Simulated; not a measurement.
# SiNi: does it carry moments?

Aim: find out whether SiNi keeps magnetic moments.

Calculated with an electronic-structure code; PBE with U = 5.4 eV on Ni d, ortho-atomic projectors; plane waves, U on orthogonalised atomic orbitals unless named otherwise, collinear spin, no spin–orbit coupling.

**1. The structure**

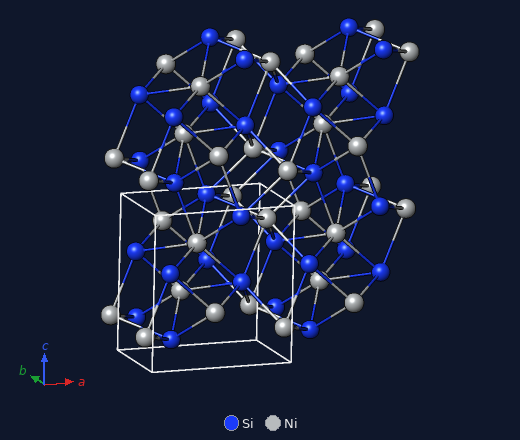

Start, viewed slightly off an axis; silicon blue, nickel light grey. 2×2×2 cells are drawn.

Coordinates:

```cif
data_structure
_symmetry_space_group_name_H-M 'P 1'
_symmetry_Int_Tables_number 1
_cell_length_a 5.1731
_cell_length_b 3.3381
_cell_length_c 5.6049
_cell_angle_alpha 90.000
_cell_angle_beta 90.000
_cell_angle_gamma 90.000
_cell_volume 96.79
loop_
_atom_site_label
_atom_site_type_symbol
_atom_site_fract_x
_atom_site_fract_y
_atom_site_fract_z
_atom_site_occupancy
Si1 Si 0.32128 0.75000 0.08250 1
Si2 Si 0.17872 0.25000 0.58250 1
Si3 Si 0.82128 0.75000 0.41750 1
Si4 Si 0.67872 0.25000 0.91750 1
Ni5 Ni 0.00779 0.25000 0.18752 1
Ni6 Ni 0.49221 0.75000 0.68752 1
Ni7 Ni 0.50779 0.25000 0.31248 1
Ni8 Ni 0.99221 0.75000 0.81248 1
```

**2. A first run with parallel moments**

One run in the crystal's own cell, under PBE with U = 5.4 eV on Ni d, ortho-atomic projectors, shows which elements keep a moment. Transition or f elements with 0.3 μB or more enter the spin model; moments induced on other atoms do not.

The input, input.yaml:

```yaml
crystal:
  lattice:
    - [5.1731, 0.0, 0.0]
    - [0.0, 3.3381, 0.0]
    - [0.0, 0.0, 5.6049]
  atoms:
    - { symbol: Si, position: [0.32128, 0.75, 0.0825] }
    - { symbol: Si, position: [0.17872, 0.25, 0.5825] }
    - { symbol: Si, position: [0.82128, 0.75, 0.4175] }
    - { symbol: Si, position: [0.67872, 0.25, 0.9175] }
    - { symbol: Ni, position: [0.00779, 0.25, 0.18752], spin: 1.0 }
    - { symbol: Ni, position: [0.49221, 0.75, 0.68752], spin: 1.0 }
    - { symbol: Ni, position: [0.50779, 0.25, 0.31248], spin: 1.0 }
    - { symbol: Ni, position: [0.99221, 0.75, 0.81248], spin: 1.0 }
magnetization:
  spin_polarized: true
kpoints:
  mp_grid: { grid: [6, 9, 6] }
hamiltonian:
  xc: pbe
  hubbard:
    sites: [{ species: Ni, l: d, u_eff: 5.4 }]
    projectors: ortho-atomic
scf:
  occupations: { method: fermi_dirac, width: 0.1 }
output:
  eigenvalues: true
```

Command:

```bash
> dft run input.yaml --threads 4 --pin off --max-ram 14336MiB --backend cpu --events-out ev --progress --plain --runs-dir out
```

Numbers of over 12 decimals in the logs are rounded to 6 here.

What it wrote:

```text
Engine: dft, aarch64-unknown-linux-gnu
Pseudopotentials: kind: paw
Pseudopotential: Si, paw, valence charge 4, recommended cutoff 420 eV (normal), Si.paw
Pseudopotential: Ni, paw, valence charge 18, recommended cutoff 420 eV (normal), Ni.paw
Functional definition: PBE
  parameter kappa = 0.804
  parameter beta = 0.066725
  exchange = pbe_x(kappa = kappa, mu = beta*pi^2/3)
  correlation = pbe_c(beta = beta)
Crystal: 8 atoms, lattice volume = 96.787 Å³
Basis set: ecut = 420 eV, 1905 PW (Γ)
Bands: 56, of which v1, the nominal top of the filled ones, is band 44 counted from 1 (43 counted from 0)
Symmetry: 8 space group operations
Space group: Pnma (ITA 62), of the structure as read, at distance tolerance 4.6e-5 Å
Magnetic group: BNS 62.441 (UNI 539), of the structure as read, at distance tolerance 4.6e-5 Å
k-points: 80 of 324
Non-local potential: Si, projectors of the file, l = 0: 2, l = 1: 2, l = 2: 2
Non-local potential: Ni, projectors of the file, l = 0: 3, l = 1: 2, l = 2: 3, l = 3: 1
PAW form: soft (Blöchl's): semilocal exchange-correlation on the pseudo side does not see the compensation charge
PAW one-centre angular grid: Si, 110 points (default); XC on 64 Gauss nodes
PAW one-centre angular grid: Ni, 590 points (default); XC on 64 Gauss nodes
Initial density: superposition of atomic densities (chi_scale 0.1, normalization cell)
Starting moments: Σ|m| = 4 μB on 4 of 8 sites
Initial wavefunctions: pseudopotential atomic-orbital guess
Functional: x = pbe(κ = 0.804, μ = 0.219515), c = pbe(β = 0.066725)
SCF iter   1: F=—  HF=-25897.696660 eV  |F-HF|=—  |Δ(HF+E_count)|=         —  Δρ=1.45e-1 (↑2.81e-2 ↓1.45e-1)  dr2=2.23e1  dr2_m=3.93e0  M=0.570 μB ∫|m|=1.248 μB  β_m=0.30  ethr=3.10e-3  ⟨swp⟩=6.5  Hψ=33166  notcnv=0  defer=63
preconditioner: auto → Kerker (q_TF=auto, 2.685 Å⁻¹)  [metal: Δε(μ)=0.005 eV  Ē_g=9.404 eV  σ=0.100 eV  W_gap=0.01  n_scr=38 (ndim 8)  ℏωp=28.2 eV  f_vac=0.000  D(μ)=1.74/eV (n_scr^D=8)]
spin=Collinear: Kerker preconditioning applied to the charge; magnetization (m = ρ↑ − ρ↓) channel mixes plain (no charge-response kernel on spin).
SCF iter   2: F=—  HF=-25896.583171 eV  |F-HF|=—  |Δ(HF+E_count)|=    1.11e0  Δρ=4.91e-2 (↑4.82e-2 ↓4.91e-2)  dr2=2.22e0  dr2_m=1.74e0  M=0.609 μB ∫|m|=1.393 μB  β_m=0.30  ethr=3.10e-3  ⟨swp⟩=3.0  Hψ=19480  notcnv=0  defer=504
SCF iter   3: F=—  HF=-25896.650969 eV  |F-HF|=—  |Δ(HF+E_count)|=   6.78e-2  Δρ=5.00e-2 (↑2.99e-2 ↓5.00e-2)  dr2=2.15e0  dr2_m=1.21e0  M=0.471 μB ∫|m|=1.124 μB  β_m=0.30  ethr=2.52e-3  ⟨swp⟩=2.0  Hψ=11693  notcnv=0  defer=486
[...]
iter 14 did not close the SCF: its close was put off for a magnetic moment that had not settled (scf_convergence_deferred on its scf_iter line)
SCF iter  14: F=-25896.696728 eV  HF=-25896.696728 eV  |F-HF|=1.42e-9  |Δ(HF+E_count)|=   4.28e-8  Δρ=1.31e-6 (↑1.31e-6 ↓1.14e-6)  dr2=2.87e-9  dr2_m=3.67e-10  M=-0.000 μB ∫|m|=0.000 μB  β_m=0.99  ethr=6.74e-11  ⟨swp⟩=1.6  Hψ=23814  notcnv=0
SCF iter  15: F=-25896.696728 eV  HF=-25896.696728 eV  |F-HF|=1.16e-10  |Δ(HF+E_count)|=  3.93e-10  Δρ=3.47e-7 (↑1.83e-7 ↓3.47e-7)  dr2=1.56e-10  dr2_m=2.61e-11  M=-0.000 μB ∫|m|=0.000 μB  ethr=3.26e-12  ⟨swp⟩=1.6  Hψ=25135  notcnv=0
SCF 1 converged in 15 iterations: F = -25896.696728 eV  dr2 = 1.56e-10
[...]
WARN: the starting moments were not kept: the SCF closed with an absolute magnetisation of 7.5e-6 μB, where they sum to 4 μB in size (4 sites). That is at most 0.1 of that sum. Measured as dr2_m measures the in/out step, that magnetisation stands 1.3e-11 eV from none, at or under the dr2_threshold of 1.0e-7 eV: it is no larger than a step whose dr2_m would equal this threshold. The system may hold no moment; this SCF [...]
SCF converged after 15 iterations
Magnetization: -0.0000 μB (44.0000 up, 44.0000 down)
Absolute magnetization: 0.0000 μB (∫|ρ↑−ρ↓|, with the PAW one-centre terms)
Spin contamination: 0.0000 ħ² per cell (⟨S²⟩ above its minimum at these occupations)
Per-site moments (μB) at R_I (Å): [(-2.5565656274066125e-7, 0.939591), (-2.5565656270107654e-7, 0.939591), (-2.556565628196977e-7, 0.939591), (-2.556565626830873e-7, 0.939591), (-7.899882158791994e-7, 0.939591), (-7.899882157792644e-7, 0.939591), (-7.899882158093241e-7, 0.939591), (-7.89988215789817e-7, 0.939591)]
Free energy (F): -25896.696728 eV
Harris-Foulkes:  -25896.696728 eV  (|F-HF|=1.16e-10)
Internal energy: -25896.630552 eV  (E = F + TS)
E sigma→0 (E₀):  -25896.663640 eV
Entropy (-TS):   -0.066176 eV (-8.272 meV/atom)
Fermi energy:    14.358547 eV
--- Per-component energies (eV) ---
  E_band       = -1306.035920
  E_kinetic    = 1321.030363
  E_local      = -17954.627929  (includes V_loc(G=0)·N_el)
  E_nonlocal   = 2667.017153
  E_hartree    = 7765.013272
  E_xc         = -567.672631
  E_vxc        = -635.005925  (∫ρ·V_xc dr)
  E_hubbard    = 8.844649  (on-site DFT+U / exact-exchange correction)
  E_vhub       = -80.405163  (the Hubbard potential's part of the band-sum identity)
  E_paw        = -8593.122156  (= ΣΔE_a)
  E_vpaw       = -2154.075073  (= ΣTr[D̂ρ^β])
  E_aug_tail   = 0.002268  (compensation charges beyond the density's cutoff)
  E_ewald      = -10543.115540
  E_smearing   = -0.066176  (= −TS)
  E_closure    = 0.000000  (closes the sum)
  Σ components = -25896.696728   (vs F -25896.696728, Δ=0.00e0)
--- Band table (eV; the first three rows and the last of 160) ---
  k-point 0 ↑: bands = [... 40 lower, 12.2526, 12.7710, 13.1764, 13.6091, 14.9809, 15.6521, 17.9133, 18.7095, ... 8 higher]
  k-point 1 ↑: bands = [... 40 lower, 12.4361, 12.7569, 12.9574, 13.9351, 15.2454, 16.0546, 17.4633, 18.5950, ... 8 higher]
  k-point 2 ↑: bands = [... 40 lower, 12.3618, 12.6012, 13.0875, 14.6756, 15.1986, 16.5721, 16.9408, 17.9537, ... 8 higher]
  k-point 79 ↓: bands = [... 40 lower, 11.8325, 11.8325, 12.0086, 12.0086, 16.7749, 16.7749, 17.0816, 17.0816, ... 8 higher]
Occupation matrices written to <dir>
```

Wall time 28 s (4 threads of Arm Neoverse V1, shared host); peak memory 0.99 GiB; 1.7 min of CPU time.

Reading the cycles: dr2 is the Hartree energy of the density residual (eV), the measure of convergence; HF is the Harris–Foulkes estimate of the energy, which meets the free energy F at convergence.

No atom keeps a moment above 0.05 μB.

The run ends non-magnetic; no element reaches 0.3 μB.

**3. Parallel+++ start**

The parallel start is run again with a narrower occupation width, which is kinder to small moments.

input.yaml: that of step 2 with these lines changed.

```diff
@@ -24,3 +24,3 @@
 scf:
-  occupations: { method: fermi_dirac, width: 0.1 }
+  occupations: { method: fermi_dirac, width: 0.08 }
 output:
```

What it wrote:

```text
[...]
Crystal: 8 atoms, lattice volume = 96.787 Å³
Basis set: ecut = 420 eV, 1905 PW (Γ)
Bands: 56, of which v1, the nominal top of the filled ones, is band 44 counted from 1 (43 counted from 0)
[... 1 set-up line left out ...]
[...]
k-points: 80 of 324
[...]
Starting moments: Σ|m| = 4 μB on 4 of 8 sites
[...]
SCF iter   1: F=—  HF=-25897.686222 eV  |F-HF|=—  |Δ(HF+E_count)|=         —  Δρ=1.45e-1 (↑2.81e-2 ↓1.45e-1)  dr2=2.23e1  dr2_m=3.93e0  M=0.572 μB ∫|m|=1.247 μB  β_m=0.30  ethr=3.10e-3  ⟨swp⟩=6.6  Hψ=33264  notcnv=0  defer=62
[...]
SCF iter  15: F=-25896.684793 eV  HF=-25896.684793 eV  |F-HF|=1.06e-10  |Δ(HF+E_count)|=  4.33e-10  Δρ=3.62e-7 (↑1.91e-7 ↓3.62e-7)  dr2=1.70e-10  dr2_m=2.92e-11  M=-0.000 μB ∫|m|=0.000 μB  ethr=3.20e-12  ⟨swp⟩=1.8  Hψ=24786  notcnv=0
SCF 1 converged in 15 iterations: F = -25896.684793 eV  dr2 = 1.70e-10
[...]
SCF converged after 15 iterations
Magnetization: -0.0000 μB (44.0000 up, 44.0000 down)
Absolute magnetization: 0.0000 μB (∫|ρ↑−ρ↓|, with the PAW one-centre terms)
[...]
Per-site moments (μB) at R_I (Å): [(-2.788998478831442e-7, 0.939591), (-2.788998478532744e-7, 0.939591), (-2.78899847760233e-7, 0.939591), (-2.788998479050882e-7, 0.939591), (-8.355124287034801e-7, 0.939591), (-8.355124288178345e-7, 0.939591), (-8.355124287627852e-7, 0.939591), (-8.355124287232795e-7, 0.939591)]
Free energy (F): -25896.684793 eV
[...]
Internal energy: -25896.642254 eV  (E = F + TS)
E sigma→0 (E₀):  -25896.663523 eV
Entropy (-TS):   -0.042540 eV (-5.317 meV/atom)
Fermi energy:    14.357794 eV
[...]
--- Band table (eV; the first three rows and the last of 160) ---
  k-point 0 ↑: bands = [... 40 lower, 12.2523, 12.7708, 13.1762, 13.6090, 14.9806, 15.6519, 17.9128, 18.7096, ... 8 higher]
  k-point 1 ↑: bands = [... 40 lower, 12.4359, 12.7568, 12.9571, 13.9350, 15.2450, 16.0544, 17.4630, 18.5949, ... 8 higher]
  k-point 2 ↑: bands = [... 40 lower, 12.3614, 12.6010, 13.0873, 14.6755, 15.1983, 16.5720, 16.9406, 17.9535, ... 8 higher]
  k-point 79 ↓: bands = [... 40 lower, 11.8322, 11.8322, 12.0085, 12.0085, 16.7748, 16.7748, 17.0814, 17.0814, ... 8 higher]
Occupation matrices written to <dir>
```

It took 27 s on 4 threads; peak memory 0.98 GiB.

No atom keeps a moment above 0.05 μB.

The run ends non-magnetic.

**4. Compensated +−+− start**

Some crystals lose a parallel moment but keep an opposed one, so this pattern is tried.

input.yaml, the sections that differ from step 3:

```yaml
crystal:
  lattice:
    - [5.1731, 0.0, 0.0]
    - [0.0, 3.3381, 0.0]
    - [0.0, 0.0, 5.6049]
  atoms:
    - { symbol: Si, position: [0.32128, 0.75, 0.0825] }
    - { symbol: Si, position: [0.17872, 0.25, 0.5825] }
    - { symbol: Si, position: [0.82128, 0.75, 0.4175] }
    - { symbol: Si, position: [0.67872, 0.25, 0.9175] }
    - { symbol: Ni, position: [0.00779, 0.25, 0.18752], spin: 1.0 }
    - { symbol: Ni, position: [0.49221, 0.75, 0.68752], spin: -1.0 }
    - { symbol: Ni, position: [0.50779, 0.25, 0.31248], spin: 1.0 }
    - { symbol: Ni, position: [0.99221, 0.75, 0.81248], spin: -1.0 }
output:
  eigenvalues: true
  write_density: true
  write_potential: true
  elf: true
  volumetric_format: npy
# magnetization, kpoints, hamiltonian, scf: as in step 3
```

What it wrote:

```text
[...]
Crystal: 8 atoms, lattice volume = 96.787 Å³
Basis set: ecut = 420 eV, 1905 PW (Γ)
Bands: 56, of which v1, the nominal top of the filled ones, is band 44 counted from 1 (43 counted from 0)
Symmetry: 4 space group operations
[...]
k-points: 80 of 324 (time reversal used)
[...]
Starting moments: Σ|m| = 4 μB on 4 of 8 sites
[...]
k-point 1 ↑: bands = [... 40 lower, 12.4359, 12.7568, 12.9571, 13.9350, 15.2450, 16.0544, 17.4630, 18.5949, ... 8 higher]
  k-point 2 ↑: bands = [... 40 lower, 12.3614, 12.6010, 13.0873, 14.6755, 15.1983, 16.5720, 16.9406, 17.9535, ... 8 higher]
  k-point 79 ↓: bands = [... 40 lower, 11.8322, 11.8322, 12.0085, 12.0085, 16.7748, 16.7748, 17.0814, 17.0814, ... 8 higher]
Occupation matrices written to <dir>
[key lines of the parts left out:]
SCF converged after 18 iterations
Magnetization: 0.0000 μB (44.0000 up, 44.0000 down)
Free energy (F): -25896.684793 eV
Fermi energy:    14.357791 eV
```

The job ended after 2.6 min (4 threads; peak memory 1.2 GiB; 10 min of CPU time).

No atom keeps a moment above 0.05 μB.

The run ends non-magnetic.

**5. Compensated ++−− start**

Some crystals lose a parallel moment but keep an opposed one, so this pattern is tried.

input.yaml, the sections that differ from step 4:

```yaml
crystal:
  lattice:
    - [5.1731, 0.0, 0.0]
    - [0.0, 3.3381, 0.0]
    - [0.0, 0.0, 5.6049]
  atoms:
    - { symbol: Si, position: [0.32128, 0.75, 0.0825] }
    - { symbol: Si, position: [0.17872, 0.25, 0.5825] }
    - { symbol: Si, position: [0.82128, 0.75, 0.4175] }
    - { symbol: Si, position: [0.67872, 0.25, 0.9175] }
    - { symbol: Ni, position: [0.00779, 0.25, 0.18752], spin: 1.0 }
    - { symbol: Ni, position: [0.49221, 0.75, 0.68752], spin: 1.0 }
    - { symbol: Ni, position: [0.50779, 0.25, 0.31248], spin: -1.0 }
    - { symbol: Ni, position: [0.99221, 0.75, 0.81248], spin: -1.0 }
output:
  eigenvalues: true
# magnetization, kpoints, hamiltonian, scf: as in step 4
```

What it wrote:

```text
[...]
Crystal: 8 atoms, lattice volume = 96.787 Å³
Basis set: ecut = 420 eV, 1905 PW (Γ)
Bands: 56, of which v1, the nominal top of the filled ones, is band 44 counted from 1 (43 counted from 0)
[... 1 set-up line left out ...]
[...]
k-points: 80 of 324 (time reversal used)
[...]
Starting moments: Σ|m| = 4 μB on 4 of 8 sites
[...]
k-point 1 ↑: bands = [... 40 lower, 12.4359, 12.7568, 12.9571, 13.9350, 15.2450, 16.0544, 17.4630, 18.5949, ... 8 higher]
  k-point 2 ↑: bands = [... 40 lower, 12.3614, 12.6010, 13.0873, 14.6755, 15.1983, 16.5720, 16.9406, 17.9535, ... 8 higher]
  k-point 79 ↓: bands = [... 40 lower, 11.8322, 11.8322, 12.0085, 12.0085, 16.7748, 16.7748, 17.0814, 17.0814, ... 8 higher]
Occupation matrices written to <dir>
[key lines of the parts left out:]
SCF converged after 18 iterations
Magnetization: -0.0000 μB (44.0000 up, 44.0000 down)
Free energy (F): -25896.684793 eV
Fermi energy:    14.357793 eV
```

It took 2.3 min on 4 threads; peak memory 1.2 GiB; 9.1 min of CPU time.

No atom keeps a moment above 0.05 μB.

The run ends non-magnetic.

**6. Summary of results**

| Quantity | Value |
| --- | --- |
| start “parallel ++++” | non-magnetic |
| start “compensated +−+−” | non-magnetic |
| start “compensated ++−−” | non-magnetic |

**Reading.** SiNi keeps no moment at this level from any start that finished.

[Logs and program files are shortened in this print: banners, set-up blocks, solver, clock and traceback lines can be left out without a mark of their own.]

[Logs are printed without paths, hosts, clocks, repeated set-up lines and the standing remarks that a program may print on its own settings, such as how far it seeks lower states.]

[Hosts, paths, dates, database ids (printed as entryN), source tags and the programs' standing remarks are cut or masked in the printed files.]

[Where a cell is said to come from a database of computed structures, the database is the Materials Project.]
